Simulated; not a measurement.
# AlFH₂OSe: a short trajectory

Aim: follow AlFH₂OSe for 20 steps with a Nosé-Hoover thermostat (700 K) and see how far bonds stretch and how energy moves between motion and potential.

Program: an electronic-structure code, Gaussian basis. Level of theory: PBE/6-31G*. These are calculated values, not measurements.

## (1) The relaxed structure

An earlier PBE0-D4 in a triple-zeta def2 set relaxation fixed the geometry.

6 atoms, charge 0, spin multiplicity 1.

Atoms are counted from 1 here; the program's logs count them from 0.

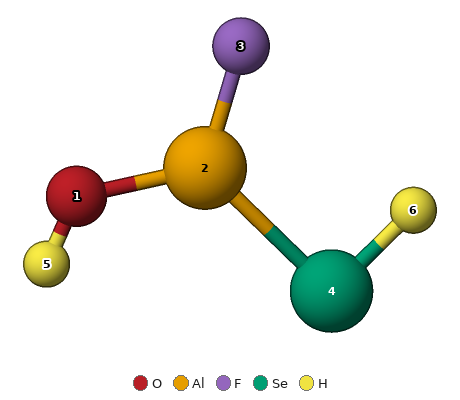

The structure; oxygen red, aluminium amber, fluorine purple, selenium teal, hydrogen yellow; atoms are numbered from 1 in the order of the file.

## (2) The run

in.yaml

```yaml
crystal:
  periodic: [false, false, false]
  atoms:
    - {symbol: O, position_ang: [1.453474, -0.422867, -1.041533]}
    - {symbol: Al, position_ang: [0.300504, -0.237817, 0.165923]}
    - {symbol: F, position_ang: [0.591583, -0.940872, 1.619737]}
    - {symbol: Se, position_ang: [-1.650305, 0.946709, -0.125941]}
    - {symbol: H, position_ang: [1.392272, -0.059091, -1.922261]}
    - {symbol: H, position_ang: [-2.045528, 0.649839, 1.257876]}
basis:
  gaussian: {orbitals: "6-31G*"}
hamiltonian: {xc: {name: PBE}}
md: {timestep: 2 fs, n_steps: 20, ensemble: nvt_nose_hoover, temperature: 700, initial_velocities: maxwell_boltzmann, seed: 172}
```

On the command line:

```console
$ dft run in.yaml --threads 2 --pin off --events-out ev --progress --plain --max-ram 4352MiB
```

Standard output:

```text
Functional definition: PBE
  name "PBE"
  cite "Perdew, Burke & Ernzerhof, Phys. Rev. Lett. 77, 3865 (1996) doi:10.1103/PhysRevLett.77.3865"
  parent pbe
  parameter kappa = 0.804
  parameter beta = 0.06672455060314922
  exchange = pbe_x(kappa = kappa, mu = beta*pi^2/3)
  correlation = pbe_c(beta = beta)
927 factors; their error is unknown
mean field evaluation 1: about -76712.6612 eV, gradient 6.9e1 eV
mean field evaluation 2: about -76653.6879 eV, gradient 1.7e2 eV
mean field evaluation 4: about -76720.1497 eV, gradient 1.9e1 eV
mean field evaluation 8: about -76720.7157 eV, gradient 1.1e-1 eV
mean field evaluation 16: about -76720.6626 eV, gradient 4.0e-4 eV
mean field -76720.66260468 eV, -2819.4323475893 hartree, gradient 4.4e-5 eV, S^2 0.000000; 0 other end points of the search recorded, 0 dependent functions left out
the calculation of the forces begins
reference -76720.66264724 eV, -2819.4323491532 hartree; 33, 33 occupied and 55, 55 virtual orbitals, 927 factors
md step     0: t =     0.00 fs  T =   700.0 K  F+E_penalty+E_count = -76720.66260468 eV  E_kin = 0.361928 eV  conserved = -76720.30067669 eV  (27 SCF iters)
these checks for a lower state are left out or cut short: starts, cluster_reference, orbital_swaps, neighbouring_geometries, increment
927 factors; their error is unknown
mean field -76720.59214339 eV, -2819.4297581845 hartree, gradient 8.1e-6 eV, S^2 0.000000; 0 other end points of the search recorded, 0 dependent functions left out
the calculation of the forces begins
reference -76720.59218595 eV, -2819.4297597486 hartree; 33, 33 occupied and 55, 55 virtual orbitals, 927 factors
md step     1: t =     2.00 fs  T =   599.0 K  F+E_penalty+E_count = -76720.59214339 eV  E_kin = 0.309718 eV  conserved = -76720.28242956 eV  (29 SCF iters)
these checks for a lower state are left out or cut short: starts, cluster_reference, orbital_swaps, neighbouring_geometries, increment
927 factors; their error is unknown
mean field evaluation 32: about -76720.4739 eV, gradient 2.5e-5 eV
mean field -76720.47391477 eV, -2819.4254133629 hartree, gradient 2.5e-5 eV, S^2 0.000000; 0 other end points of the search recorded, 0 dependent functions left out
the calculation of the forces begins
reference -76720.47395724 eV, -2819.4254149234 hartree; 33, 33 occupied and 55, 55 virtual orbitals, 927 factors
md step     2: t =     4.00 fs  T =   397.2 K  F+E_penalty+E_count = -76720.47391477 eV  E_kin = 0.205389 eV  conserved = -76720.26856416 eV  (28 SCF iters)
these checks for a lower state are left out or cut short: starts, cluster_reference, orbital_swaps, neighbouring_geometries, increment
927 factors; their error is unknown
mean field -76720.51229769 eV, -2819.4268239091 hartree, gradient 1.6e-5 eV, S^2 0.000000; 0 other end points of the search recorded, 0 dependent functions left out
the calculation of the forces begins
reference -76720.51234025 eV, -2819.4268254730 hartree; 33, 33 occupied and 55, 55 virtual orbitals, 927 factors
md step     3: t =     6.00 fs  T =   461.4 K  F+E_penalty+E_count = -76720.51229769 eV  E_kin = 0.238576 eV  conserved = -76720.27386219 eV  (28 SCF iters)
these checks for a lower state are left out or cut short: starts, cluster_reference, orbital_swaps, neighbouring_geometries, increment
927 factors; their error is unknown
mean field -76720.62317165 eV, -2819.4308984521 hartree, gradient 7.3e-6 eV, S^2 0.000000; 0 other end points of the search recorded, 0 dependent functions left out
the calculation of the forces begins
reference -76720.62321448 eV, -2819.4309000261 hartree; 33, 33 occupied and 55, 55 virtual orbitals, 927 factors
md step     4: t =     8.00 fs  T =   635.2 K  F+E_penalty+E_count = -76720.62317165 eV  E_kin = 0.328402 eV  conserved = -76720.29511313 eV  (29 SCF iters)
these checks for a lower state are left out or cut short: starts, cluster_reference, orbital_swaps, neighbouring_geometries, increment
927 factors; their error is unknown
mean field -76720.52493507 eV, -2819.4272883244 hartree, gradient 9.4e-6 eV, S^2 0.000000; 0 other end points of the search recorded, 0 dependent functions left out
the calculation of the forces begins
reference -76720.52497803 eV, -2819.4272899030 hartree; 33, 33 occupied and 55, 55 virtual orbitals, 927 factors
md step     5: t =    10.00 fs  T =   460.6 K  F+E_penalty+E_count = -76720.52493507 eV  E_kin = 0.238138 eV  conserved = -76720.28737509 eV  (29 SCF iters)
these checks for a lower state are left out or cut short: starts, cluster_reference, orbital_swaps, neighbouring_geometries, increment
927 factors; their error is unknown
mean field -76720.42273723 eV, -2819.4235326229 hartree, gradient 1.1e-5 eV, S^2 0.000000; 0 other end points of the search recorded, 0 dependent functions left out
the calculation of the forces begins
reference -76720.42278019 eV, -2819.4235342017 hartree; 33, 33 occupied and 55, 55 virtual orbitals, 927 factors
md step     6: t =    12.00 fs  T =   316.5 K  F+E_penalty+E_count = -76720.42273723 eV  E_kin = 0.163655 eV  conserved = -76720.25987964 eV  (27 SCF iters)
these checks for a lower state are left out or cut short: starts, cluster_reference, orbital_swaps, neighbouring_geometries, increment
927 factors; their error is unknown
mean field evaluation 64: about -76720.5738 eV, gradient 4.1e-5 eV
mean field -76720.57383354 eV, -2819.4290853098 hartree, gradient 1.7e-5 eV, S^2 0.000000; 0 other end points of the search recorded, 0 dependent functions left out
the calculation of the forces begins
reference -76720.57387646 eV, -2819.4290868872 hartree; 33, 33 occupied and 55, 55 virtual orbitals, 927 factors
md step     7: t =    14.00 fs  T =   533.4 K  F+E_penalty+E_count = -76720.57383354 eV  E_kin = 0.275808 eV  conserved = -76720.29915599 eV  (28 SCF iters)
these checks for a lower state are left out or cut short: starts, cluster_reference, orbital_swaps, neighbouring_geometries, increment
927 factors; their error is unknown
mean field -76720.50295867 eV, -2819.4264807066 hartree, gradient 2.4e-5 eV, S^2 0.000000; 0 other end points of the search recorded, 0 dependent functions left out
the calculation of the forces begins
reference -76720.50300162 eV, -2819.4264822850 hartree; 33, 33 occupied and 55, 55 virtual orbitals, 927 factors
md step     8: t =    16.00 fs  T =   431.9 K  F+E_penalty+E_count = -76720.50295867 eV  E_kin = 0.223308 eV  conserved = -76720.28121343 eV  (28 SCF iters)
these checks for a lower state are left out or cut short: starts, cluster_reference, orbital_swaps, neighbouring_geometries, increment
927 factors; their error is unknown
mean field -76720.39205505 eV, -2819.4224050737 hartree, gradient 1.7e-5 eV, S^2 0.000000; 0 other end points of the search recorded, 0 dependent functions left out
the calculation of the forces begins
reference -76720.39209805 eV, -2819.4224066537 hartree; 33, 33 occupied and 55, 55 virtual orbitals, 927 factors
md step     9: t =    18.00 fs  T =   246.3 K  F+E_penalty+E_count = -76720.39205505 eV  E_kin = 0.127365 eV  conserved = -76720.26660927 eV  (29 SCF iters)
these checks for a lower state are left out or cut short: starts, cluster_reference, orbital_swaps, neighbouring_geometries, increment
927 factors; their error is unknown
mean field -76720.44935418 eV, -2819.4245107778 hartree, gradient 1.4e-5 eV, S^2 0.000000; 0 other end points of the search recorded, 0 dependent functions left out
the calculation of the forces begins
reference -76720.44939713 eV, -2819.4245123561 hartree; 33, 33 occupied and 55, 55 virtual orbitals, 927 factors
md step    10: t =    20.00 fs  T =   344.1 K  F+E_penalty+E_count = -76720.44935418 eV  E_kin = 0.177934 eV  conserved = -76720.27373075 eV  (29 SCF iters)
these checks for a lower state are left out or cut short: starts, cluster_reference, orbital_swaps, neighbouring_geometries, increment
927 factors; their error is unknown
mean field -76720.57065823 eV, -2819.4289686196 hartree, gradient 2.6e-5 eV, S^2 0.000000; 0 other end points of the search recorded, 0 dependent functions left out
the calculation of the forces begins
reference -76720.57070122 eV, -2819.4289701994 hartree; 33, 33 occupied and 55, 55 virtual orbitals, 927 factors
md step    11: t =    22.00 fs  T =   544.6 K  F+E_penalty+E_count = -76720.57065823 eV  E_kin = 0.281598 eV  conserved = -76720.29205293 eV  (28 SCF iters)
these checks for a lower state are left out or cut short: starts, cluster_reference, orbital_swaps, neighbouring_geometries, increment
927 factors; their error is unknown
mean field evaluation 96: about -76720.5012 eV, gradient 3.8e0 eV
mean field -76720.50064658 eV, -2819.4263957387 hartree, gradient 1.6e-5 eV, S^2 0.000000; 0 other end points of the search recorded, 0 dependent functions left out
the calculation of the forces begins
reference -76720.50068980 eV, -2819.4263973270 hartree; 33, 33 occupied and 55, 55 virtual orbitals, 927 factors
md step    12: t =    24.00 fs  T =   418.2 K  F+E_penalty+E_count = -76720.50064658 eV  E_kin = 0.216207 eV  conserved = -76720.28822384 eV  (29 SCF iters)
these checks for a lower state are left out or cut short: starts, cluster_reference, orbital_swaps, neighbouring_geometries, increment
927 factors; their error is unknown
mean field -76720.41128942 eV, -2819.4231119235 hartree, gradient 7.3e-6 eV, S^2 0.000000; 0 other end points of the search recorded, 0 dependent functions left out
the calculation of the forces begins
reference -76720.41133270 eV, -2819.4231135141 hartree; 33, 33 occupied and 55, 55 virtual orbitals, 927 factors
md step    13: t =    26.00 fs  T =   306.5 K  F+E_penalty+E_count = -76720.41128942 eV  E_kin = 0.158455 eV  conserved = -76720.25727566 eV  (29 SCF iters)
these checks for a lower state are left out or cut short: starts, cluster_reference, orbital_swaps, neighbouring_geometries, increment
927 factors; their error is unknown
mean field -76720.58096318 eV, -2819.4293473193 hartree, gradient 2.5e-5 eV, S^2 0.000000; 0 other end points of the search recorded, 0 dependent functions left out
the calculation of the forces begins
reference -76720.58100630 eV, -2819.4293489041 hartree; 33, 33 occupied and 55, 55 virtual orbitals, 927 factors
md step    14: t =    28.00 fs  T =   552.1 K  F+E_penalty+E_count = -76720.58096318 eV  E_kin = 0.285445 eV  conserved = -76720.30083997 eV  (28 SCF iters)
these checks for a lower state are left out or cut short: starts, cluster_reference, orbital_swaps, neighbouring_geometries, increment
927 factors; their error is unknown
mean field -76720.49460570 eV, -2819.4261737404 hartree, gradient 9.6e-6 eV, S^2 0.000000; 0 other end points of the search recorded, 0 dependent functions left out
the calculation of the forces begins
reference -76720.49464882 eV, -2819.4261753250 hartree; 33, 33 occupied and 55, 55 virtual orbitals, 927 factors
md step    15: t =    30.00 fs  T =   433.8 K  F+E_penalty+E_count = -76720.49460570 eV  E_kin = 0.224290 eV  conserved = -76720.27670204 eV  (29 SCF iters)
these checks for a lower state are left out or cut short: starts, cluster_reference, orbital_swaps, neighbouring_geometries, increment
927 factors; their error is unknown
mean field evaluation 128: about -76720.3852 eV, gradient 2.0e-4 eV
mean field -76720.38523983 eV, -2819.4221546187 hartree, gradient 1.0e-5 eV, S^2 0.000000; 0 other end points of the search recorded, 0 dependent functions left out
the calculation of the forces begins
reference -76720.38528306 eV, -2819.4221562075 hartree; 33, 33 occupied and 55, 55 virtual orbitals, 927 factors
md step    16: t =    32.00 fs  T =   237.2 K  F+E_penalty+E_count = -76720.38523983 eV  E_kin = 0.122649 eV  conserved = -76720.26975765 eV  (29 SCF iters)
these checks for a lower state are left out or cut short: starts, cluster_reference, orbital_swaps, neighbouring_geometries, increment
927 factors; their error is unknown
mean field -76720.40503697 eV, -2819.4228821503 hartree, gradient 2.3e-5 eV, S^2 0.000000; 0 other end points of the search recorded, 0 dependent functions left out
the calculation of the forces begins
reference -76720.40508024 eV, -2819.4228837403 hartree; 33, 33 occupied and 55, 55 virtual orbitals, 927 factors
md step    17: t =    34.00 fs  T =   279.5 K  F+E_penalty+E_count = -76720.40503697 eV  E_kin = 0.144521 eV  conserved = -76720.26835832 eV  (28 SCF iters)
these checks for a lower state are left out or cut short: starts, cluster_reference, orbital_swaps, neighbouring_geometries, increment
927 factors; their error is unknown
mean field -76720.51837849 eV, -2819.4270473744 hartree, gradient 2.3e-5 eV, S^2 0.000000; 0 other end points of the search recorded, 0 dependent functions left out
the calculation of the forces begins
reference -76720.51842156 eV, -2819.4270489573 hartree; 33, 33 occupied and 55, 55 virtual orbitals, 927 factors
927 factors; their error is unknown
mean field evaluation 160: about -76720.5724 eV, gradient 1.7e-1 eV
mean field -76720.51837849 eV, -2819.4270473744 hartree, gradient 1.0e-5 eV, S^2 0.000000; 1 other end points of the search recorded, 0 dependent functions left out
the calculation of the forces begins
reference -76720.51842156 eV, -2819.4270489573 hartree; 33, 33 occupied and 55, 55 virtual orbitals, 927 factors
md step    18: t =    36.00 fs  T =   454.3 K  F+E_penalty+E_count = -76720.51837849 eV  E_kin = 0.234870 eV  conserved = -76720.29240784 eV  (46 SCF iters)
these checks for a lower state are left out or cut short: starts, cluster_reference, orbital_swaps, neighbouring_geometries, increment
927 factors; their error is unknown
mean field -76720.41714563 eV, -2819.4233271354 hartree, gradient 9.2e-6 eV, S^2 0.000000; 0 other end points of the search recorded, 0 dependent functions left out
the calculation of the forces begins
reference -76720.41718850 eV, -2819.4233287109 hartree; 33, 33 occupied and 55, 55 virtual orbitals, 927 factors
md step    19: t =    38.00 fs  T =   278.0 K  F+E_penalty+E_count = -76720.41714563 eV  E_kin = 0.143723 eV  conserved = -76720.28343807 eV  (29 SCF iters)
these checks for a lower state are left out or cut short: starts, cluster_reference, orbital_swaps, neighbouring_geometries, increment
927 factors; their error is unknown
mean field -76720.31680421 eV, -2819.4196396561 hartree, gradient 2.6e-5 eV, S^2 0.000000; 0 other end points of the search recorded, 0 dependent functions left out
the calculation of the forces begins
reference -76720.31684711 eV, -2819.4196412329 hartree; 33, 33 occupied and 55, 55 virtual orbitals, 927 factors
927 factors; their error is unknown
mean field evaluation 192: about -76718.4601 eV, gradient 2.7e1 eV
mean field -76720.31680421 eV, -2819.4196396561 hartree, gradient 1.1e-5 eV, S^2 0.000000; 1 other end points of the search recorded, 0 dependent functions left out
the calculation of the forces begins
reference -76720.31684711 eV, -2819.4196412329 hartree; 33, 33 occupied and 55, 55 virtual orbitals, 927 factors
md step    20: t =    40.00 fs  T =   136.2 K  F+E_penalty+E_count = -76720.31680421 eV  E_kin = 0.070420 eV  conserved = -76720.25708474 eV  (46 SCF iters)
Total energy: -76720.31684711 eV, -2819.4196412329 hartree
Atom 0 at     1.409393    -0.340338    -1.002260 Å, force     0.776515    -0.491192     0.186890 eV/Å
Atom 1 at     0.257335    -0.392130     0.216785 Å, force    -0.706677     1.203578    -0.266611 eV/Å
Atom 2 at     0.798858    -0.978147     1.664472 Å, force    -0.221870    -0.268415     0.285061 eV/Å
Atom 3 at    -1.673444     0.994636    -0.157676 Å, force     2.053207     0.618506    -2.198079 eV/Å
Atom 4 at     1.417074    -0.048249    -1.911547 Å, force    -0.230403     0.209674    -0.589500 eV/Å
Atom 5 at    -2.309003     0.407392     0.905456 Å, force    -1.670772    -1.272151     2.582240 eV/Å
Dipole moment:    -0.179919    -0.069550    -0.279263 e Å
```

It took 49 s on 2 threads of Arm Neoverse N1, shared host.

## (3) Frames and traces

Step by step, with energies from the first frame:

| time (fs) | T (K) | potential (meV) | conserved (meV) | Se4–H6 (Å) |
| --- | --- | --- | --- | --- |
| 0.0 | 700 | 0.0 | 0.00 | 1.469 |
| 2.0 | 599 | 70.5 | 18.25 | 1.583 |
| 4.0 | 397 | 188.7 | 32.11 | 1.641 |
| 6.0 | 461 | 150.3 | 26.82 | 1.617 |
| 8.0 | 635 | 39.4 | 5.56 | 1.520 |
| 10.0 | 461 | 137.7 | 13.30 | 1.403 |
| 12.0 | 317 | 239.9 | 40.80 | 1.371 |
| 14.0 | 533 | 88.8 | 1.52 | 1.466 |
| 16.0 | 432 | 159.6 | 19.46 | 1.581 |
| 18.0 | 246 | 270.6 | 34.07 | 1.639 |
| 20.0 | 344 | 213.3 | 26.95 | 1.615 |
| 22.0 | 545 | 91.9 | 8.62 | 1.519 |
| 24.0 | 418 | 162.0 | 12.45 | 1.402 |
| 26.0 | 306 | 251.3 | 43.40 | 1.372 |
| 28.0 | 552 | 81.6 | -0.16 | 1.468 |
| 30.0 | 434 | 168.0 | 23.98 | 1.584 |
| 32.0 | 237 | 277.4 | 30.92 | 1.643 |
| 34.0 | 280 | 257.6 | 32.32 | 1.621 |
| 36.0 | 454 | 144.2 | 8.27 | 1.525 |
| 38.0 | 278 | 245.5 | 17.24 | 1.406 |
| 40.0 | 136 | 345.8 | 43.59 | 1.371 |

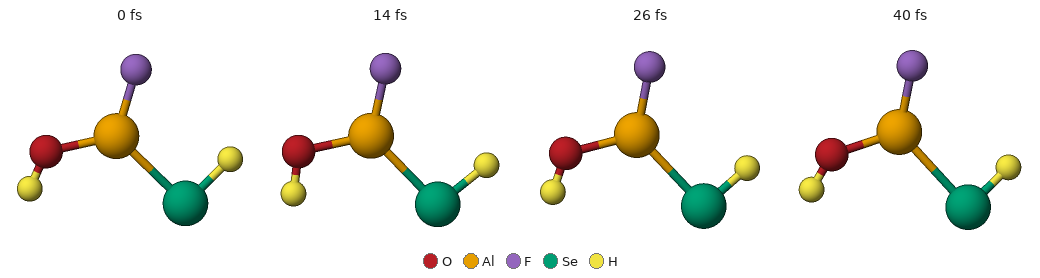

Four frames; sticks are those of the first frame.

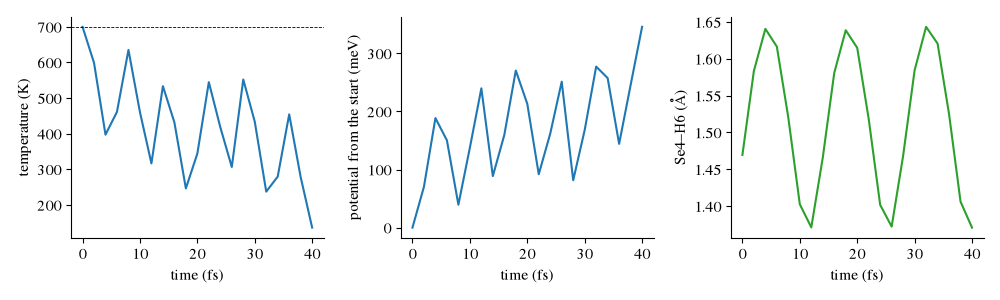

Temperature (the set value dashed), potential energy and the bond that swings most.

Positions (Å) and forces (eV/Å) at 40.0 fs:

```xyz
6

O     1.409   -0.340   -1.002    0.777   -0.491    0.187
Al    0.257   -0.392    0.217   -0.707    1.204   -0.267
F     0.799   -0.978    1.664   -0.222   -0.268    0.285
Se   -1.673    0.995   -0.158    2.053    0.619   -2.198
H     1.417   -0.048   -1.912   -0.230    0.210   -0.590
H    -2.309    0.407    0.905   -1.671   -1.272    2.582
```

## (4) Summary of results

| quantity | value |
| --- | --- |
| length | 20 steps of 2.0 fs |
| temperature, first and last frame | 700, 136 K |
| temperature, second half | mean 362 K, from 136 to 552 K |
| swing of the potential | 346 meV |
| largest change of the conserved energy | 43.59 meV |
| range of Se4–H6 | 1.371 to 1.643 Å |

The temperature starts at 700 K and ranges from 136 to 700 K; in so small a system it swings widely. The conserved energy moves by 43.59 meV, 12.6 % of the potential's swing: the step is long for the fastest motion. Se4–H6 swings most, by 0.27 Å; no bond breaks. A run of 40 fs gives no averages.
